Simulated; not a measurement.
# Charge states of O_i in LiLaO₂

An O interstitial, placed in a void with 6 neighbours (O_i) in LiLaO₂ (P2₁/c), in a supercell of 64 atoms. The total energies were computed with PBEsol. Formation energies are given with chemical potentials of the pure elements. For O this is the O-rich limit, where the defect costs the least; other conditions shift all charge states alike. The solid line is the lowest formation energy, dotted lines continue each charge state, and the slope is the charge.

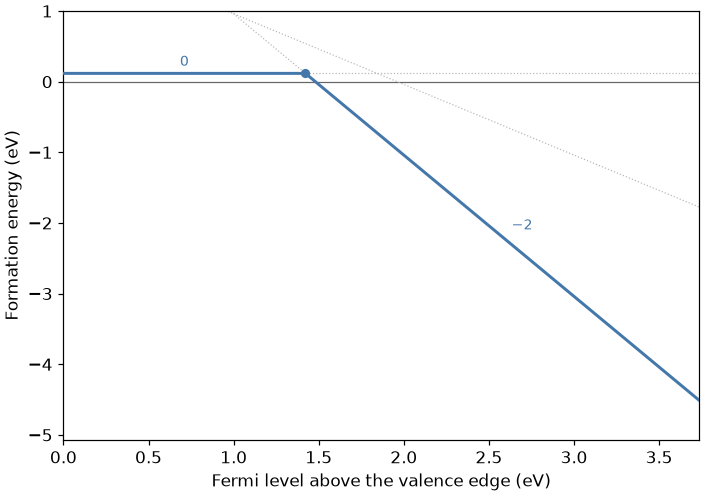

## Questions

1. Which charge state is the lowest with the Fermi level 0.7 eV above the valence edge, and what does the defect cost there?
2. Where is the level ε(0/−2)?
3. Does it act as a donor or an acceptor when the Fermi level is in the middle of the gap?

## Answers

1. 0, at 0.12 eV.
2. 1.42 eV above the valence edge, which is 2.32 eV below the conduction edge.
3. As an acceptor: it is negatively charged.

Where a line runs below zero the crystal would take up the defect until the Fermi level has moved. Charge states from +1 to −2 were run. In charge state +1 carriers would sit in a band of the host, so it is left out. Only this site was run; in some charge states another one may be lower. The corrections for finite cell size reach 0.16 eV. PBEsol gives a gap of 3.74 eV, probably less than the measured one, and it can misplace deep levels by an eV or more. Whether LiLaO₂ takes this structure at room conditions isn't tested here.

Wall times in the study that this comes from, which may hold more runs than are used here, all on 4 threads of Arm Neoverse V2, shared host:

| run | level | formula | atoms | charge | k-mesh | cutoff | runs | wall time |
| --- | --- | --- | --- | --- | --- | --- | --- | --- |
| relaxation of atoms | PBEsol | Li16La16O33 | 65 | -2 to 0 | 1×1×1 | 420 eV | 2 | 2.5 to 3.3 min each |
| relaxation of atoms | PBEsol, spin-polarised | Li16La16O33 | 65 | -2 to +1 | 1×1×1 | 420 eV | 4 | 4.3 to 7.6 min each |
| relaxation of atoms | PBEsol | LiLaO2 | 64 | 0 | 1×1×1 | 420 eV | 1 | 16 s |
| SCF and bands | PBEsol | LiLaO2 | 16 | 0 | 5×5×5 | 420 eV | 2 | 53 to 54 s each |
| SCF, from a saved state | PBEsol | Li16La16O33 | 65 | -2 to 0 | 2×2×2 | 420 eV | 6 | 64 to 72 s each |
| SCF and fields at the nuclei, from a saved state | PBEsol, spin-polarised | Li16La16O33 | 65 | -2 to +1 | 2×2×2 | 420 eV | 4 | 2.5 to 3.3 min each |
| SCF | PBEsol | LiLaO2 | 64 | 0 | 2×2×2 | 420 eV | 1 | 46 s |
| place-levels (post-processing) | PBEsol | Li16La16O33 | 65 | 0 | – | – | 1 | 0.55 s |

Each time is that of one step. Some steps read the files of earlier runs, which need not all be listed here.
